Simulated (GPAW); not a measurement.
Consider AlP (F-43m).

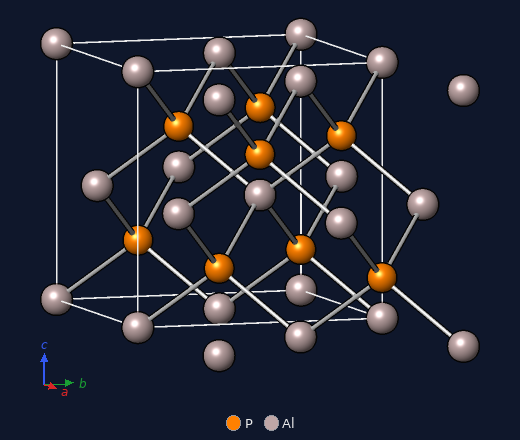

The structure (phosphorus orange, aluminium light grey). Bonds to atoms that aren't drawn are left out. 2×1×1 conventional cells are drawn. Some periodic images of atoms are drawn too.

```xyz
2
Lattice="0.0000 2.7255 2.7255 2.7255 0.0000 2.7255 2.7255 2.7255 0.0000" Properties=species:S:1:pos:R:3 pbc="T T T"
P     4.0882    4.0882    4.0882
Al    0.0000    0.0000    0.0000
```

Absorber: atom 1, with 4 Al at 2.36 Å (tetrahedral, site symmetry -43m). Method: GPAW, LDA, full core hole (charged cell), 8-atom cell with 5.5 Å between holes, 5×5×5 k points, dipole transitions, Gaussian full width 0.9 eV up to 4 eV, rising linearly to 3.5 eV at 25 eV.

The database entry behind the starting cell differs from later determinations by our own check (0.1 to 0.3 % short, probably kX units), so it need not match the best structure at ambient conditions.

Q: Where do the maxima of the P K edge fall?

Main maxima up to 24 eV above the zero (height): 1.8 eV (1.16), 3.6 eV (1.66), 5.3 eV (1.42), 7.1 eV (1.37), 12.4 eV (1.11) and 18.0 eV (0.92). A K edge sees empty p states on the absorber. The total-energy difference plus the lowest empty eigenvalue puts the zero at 2146.41 eV. One term is added: -15.84 eV, since the hole is spin-paired here and a spin-polarised one costs that much less in the free atom (computed apart). The photon energy is then 2130.57 eV. The functional and the charged cell's background leave an error in such absolute values: in the free atom LDA prices this hole 8.5 eV below PBE (computed apart), and PBE is itself good to a few eV.

The P K spectrum (energy from the lowest empty level; intensity scaled to a mean of 1 over the first 20 eV):

```csv
E (eV),intensity
-2.0,0.00
-0.5,0.00
1.0,0.48
2.5,1.00
4.0,1.44
5.5,1.41
7.0,1.37
8.5,0.93
10.0,0.82
11.5,0.97
13.0,1.05
14.5,0.88
16.0,0.91
17.5,0.91
19.0,0.87
20.5,0.72
22.0,0.61
23.5,0.74
25.0,0.96
26.5,0.95
28.0,0.87
29.5,0.74
```

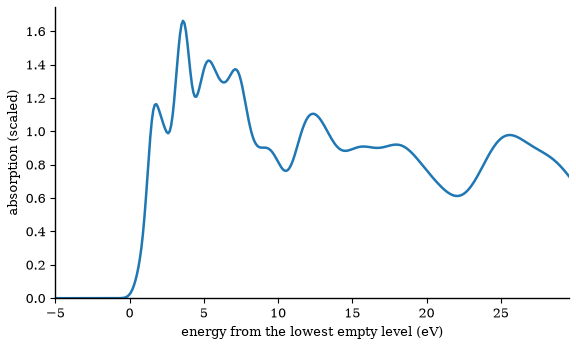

The P K edge.

The holes are only 5.5 Å apart, so the shape is probably not converged with cell size; no larger cell was run here. The mesh is coarse (0.23 Å⁻¹ between points), so small maxima may be mesh ripples. The structure is a published determination, not relaxed.

What the underlying runs cost (GPAW, LDA, AlP, cutoff 430 eV), all on 4 MPI ranks of Intel Xeon Platinum 8559C (Emerald Rapids), shared host:

| run | atoms | k-mesh | spectrum's k-mesh | empty bands | core hole | wall time |
| --- | --- | --- | --- | --- | --- | --- |
| SCF | 2 | 8×8×8 | – | – | – | 3.9 s |
| core-level spectrum | 8 | 3×3×3 | 5×5×5 | 99 | FCH | 22 s |

[Banner, clock and machine lines of the logs are left out without a mark of their own.]

[Logs are printed without paths, hosts, clocks, repeated set-up lines and the standing remarks that a program may print on its own settings, such as how far it seeks lower states.]

[Hosts, paths, dates, database ids (printed as entryN), source tags and the programs' standing remarks are cut or masked in the printed files.]

[Lists of maxima count a maximum above −3 eV only where it reaches 4 % of the highest in the window and stands out from its surroundings by 2 % of it (1.5 % where it reaches 55 %); shoulders and weaker maxima are passed over, and of the rest the first, up to two pre-edge ones and the few strongest are named.]
